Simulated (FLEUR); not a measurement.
System: MoS2.

```cif
data_structure
_symmetry_space_group_name_H-M 'P 1'
_symmetry_Int_Tables_number 1
_cell_length_a 3.1710
_cell_length_b 3.1710
_cell_length_c 18.3450
_cell_angle_alpha 90.000
_cell_angle_beta 90.000
_cell_angle_gamma 120.000
_cell_volume 159.75
loop_
_atom_site_label
_atom_site_type_symbol
_atom_site_fract_x
_atom_site_fract_y
_atom_site_fract_z
_atom_site_occupancy
Mo1 Mo 0.00000 0.00000 0.00000 1
Mo2 Mo 0.66667 0.33333 0.33333 1
Mo3 Mo 0.33333 0.66667 0.66667 1
S1 S 0.00000 0.00000 0.25000 1
S2 S 0.66667 0.33333 0.58333 1
S3 S 0.33333 0.66667 0.91667 1
S4 S 0.66667 0.33333 0.08333 1
S5 S 0.33333 0.66667 0.41667 1
S6 S 0.00000 0.00000 0.75000 1
```

Space group R-3m; not relaxed (largest force 1.0 eV/Å).

Method: FLEUR, Kohn-Sham DFT of a periodic cell, PBE, all-electron.

Predict the electron density between the atoms.

Mo–S (2.39 Å): the density is about 0.59 e/Å³ at the midpoint.

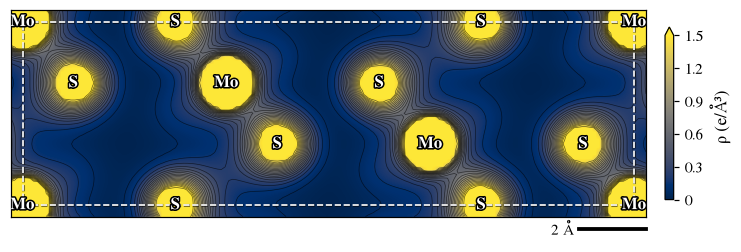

Computed electron density on the (110) plane of the conventional cell. 

The calculation treats all electrons.

The PBE single point behind this (3 atoms in its input) needed 25 min of wall time on one thread of Arm Neoverse V2. The command was `inpgen -f crystal.txt -profile fastHighL; fleur_MPI`. The host was shared, so the time is rough.
